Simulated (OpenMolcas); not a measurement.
Multiconfigurational calculation, with input and output: V⁴⁺

System: V⁴⁺, among 8 point charges of −1.6 e at 2.12 Å, cube (Oh), whose field is part of the energies.
Method: state-averaged SS-CASPT2, IPEA shift 0.25, imaginary shift 0.1 hartree, closed shells 3s 3p correlated, active space 1 electron in the shell 3d, basis ANO-RCC-VDZP, DKH2 scalar Hamiltonian, spin-orbit coupling by RASSI with atomic mean-field integrals (OpenMolcas).

## Results in brief

- outcome: converged
- energy of the lowest spin-free term: −957.66742 hartree
- energy of the lowest spin-orbit level: −957.66760 hartree
- CASPT2 correlation energy: −0.1938 hartree
- largest spread among components of a term: 18.1 cm⁻¹
- lowest reference weight: 0.966
- hardware: 1 thread of Arm Neoverse V2, 240 GiB of memory available, shared host

## Remarks

To bear in mind: orbital doublet at a regular site, Jahn-Teller distortion not allowed for; point charges lack covalency, field too small at true ligand charges.

## The input
```
&GATEWAY
Coord
1

V 0.0 0.0 0.0
Basis=ANO-RCC-VDZP
Group=XYZ
NoMove
AngMom=0.0 0.0 0.0
AMFI
XField
4 Angstrom 0
1.223983 1.223983 1.223983 -1.600000
1.223983 1.223983 -1.223983 -1.600000
1.223983 -1.223983 1.223983 -1.600000
1.223983 -1.223983 -1.223983 -1.600000
&SEWARD
&RASSCF
FileOrb=start.orb
Symmetry=1
Spin=2
nActEl=1 0 0
Inactive=3 6
Ras2=5 0
CIRoot=5 5 1
SDav=5
CIMx=300
Iter=120 100
PrWF=0.3
OrbListing=Nothing
MaxOrb=0
>>> COPY $Project.JobIph JOB001
&RASSI
NrOfJobIphs=1 5
1 2 3 4 5
IphNames
JOB001
EJob
SpinOrbit
DIPRint=1.0
SOCoupling=1000.0
Subsets=2
Property=9
'ANGMOM' 1 'ANGMOM' 2 'ANGMOM' 3 'MLTPL  1' 1 'MLTPL  1' 2 'MLTPL  1' 3
'AMFI' 1 'AMFI' 2 'AMFI' 3
SOProperty=3
'ANGMOM' 1 'ANGMOM' 2 'ANGMOM' 3
>>> COPY JOB001 $Project.JobIph
&CASPT2
Multistate=5 1 2 3 4 5
NoMult
Frozen=2 3
IPEA=0.25
Imaginary=0.1
MaxIter=60
WThr=0.0 0.3 0.05
PrWF=0.5
NoMix
```

The file start.orb holds starting orbitals from an earlier step. A driver script formed the levels outside the program, from RASSI's spin-orbit matrix and the CASPT2 energies (for multi-state variants, the effective Hamiltonian), averaged over the components of each term or state. The log and the time are those of the CASPT2 step.

Run as:
```bash
OMP_NUM_THREADS=1 MOLCAS_MEM=1689 MOLCAS_PROJECT=a pymolcas a.inp > a.log  # once for each step of the input, in one work folder
```

## Output (extracts)
```
--- CASPT2 ---
Orbital specifications:
      -----------------------

      Symmetry species                           1   2
                                                ag  au
      Frozen orbitals                            2   3
      Inactive orbitals                          1   3
      Active orbitals                            5   0
      Secondary orbitals                         7  13
      Deleted orbitals                           0   0
      Number of basis functions                 15  19
Type of calculation                        SS-CASPT2
      Fock operator                              state-specific
      IPEA shift                                 0.25
      Real shift                                 0.00
      Imaginary shift                            0.10
      The input orbitals will be transformed to quasi-canonical
Reference energy:        -957.4736581645
      E2 (Non-variational):      -0.1936496688
      Shift correction:          -0.0000669450
      E2 (Variational):          -0.1937166138
      Total energy:            -957.6673747783
      Residual norm:              0.0000002376
      Reference weight:           0.96619
      Contributions to the CASPT2 correlation energy
      Active & Virtual Only:          0.0000000000
      One Inactive Excited:          -0.0366251868
      Two Inactive Excited:          -0.1570244820
Reference energy:        -957.4736581645
      E2 (Non-variational):      -0.1937320617
      Shift correction:          -0.0000671121
      E2 (Variational):          -0.1937991738
      Total energy:            -957.6674573383
      Residual norm:              0.0000002407
      Reference weight:           0.96615
      Contributions to the CASPT2 correlation energy
      Active & Virtual Only:          0.0000000000
      One Inactive Excited:          -0.0367102571
      Two Inactive Excited:          -0.1570218046
::    CASPT2 Root  1     Total energy:   -957.66737478
::    CASPT2 Root  2     Total energy:   -957.66745734
::    CASPT2 Root  3     Total energy:   -957.65727143
::    CASPT2 Root  4     Total energy:   -957.65727155
::    CASPT2 Root  5     Total energy:   -957.65727143
```

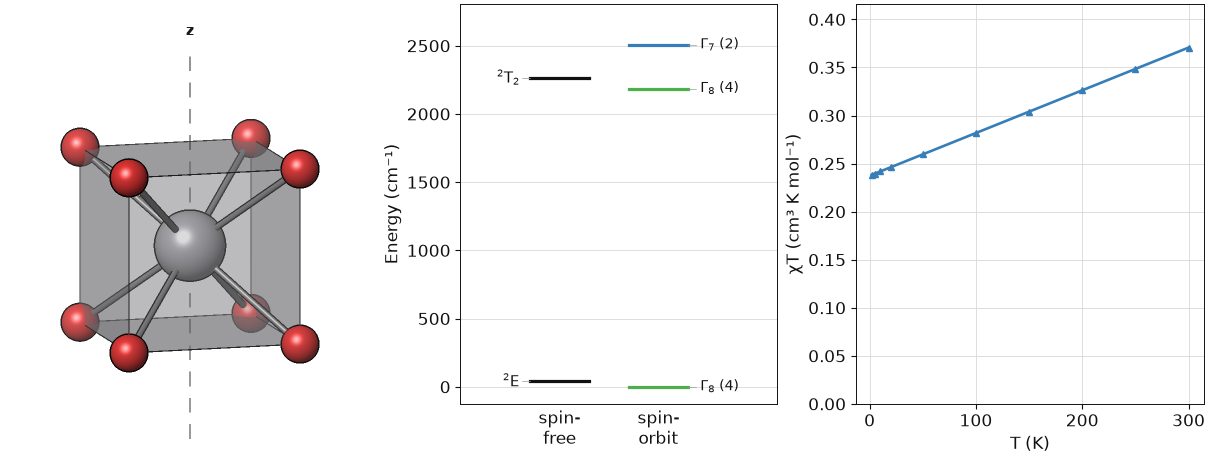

*V⁴⁺ (3d) among 8 point charges of −1.6 e at 2.12 Å, arranged as: cube (Oh), with its levels and susceptibility. Labels give the representation in O, Td, D4 or D3 as the site allows (double group for half-integer spin) where it could be assigned and, in brackets, the degeneracy; spin-free states, where drawn, share the zero of the spin-orbit levels. Powder susceptibility by Van Vleck's formula.*

The ground level is Γ₈, 4-fold degenerate, 100 % from states of spin multiplicity 2. The next level lies at 2,190 cm⁻¹ (Γ₈). The lowest spin-free state is ²E, from the free-ion D term; of the same spin there follows at 2,230 cm⁻¹ (²T₂) above it. A ligand-field fit to the spin-free states gives |10Dq| = 2,230 cm⁻¹. χT is 0.238 cm³ K mol⁻¹ at 2 K and 0.371 at 300 K, an effective moment of 1.72 μB.

Timing: the OpenMolcas run behind this needed 0.41 s of wall time on one thread of Arm Neoverse V2. The machine was shared with other jobs.
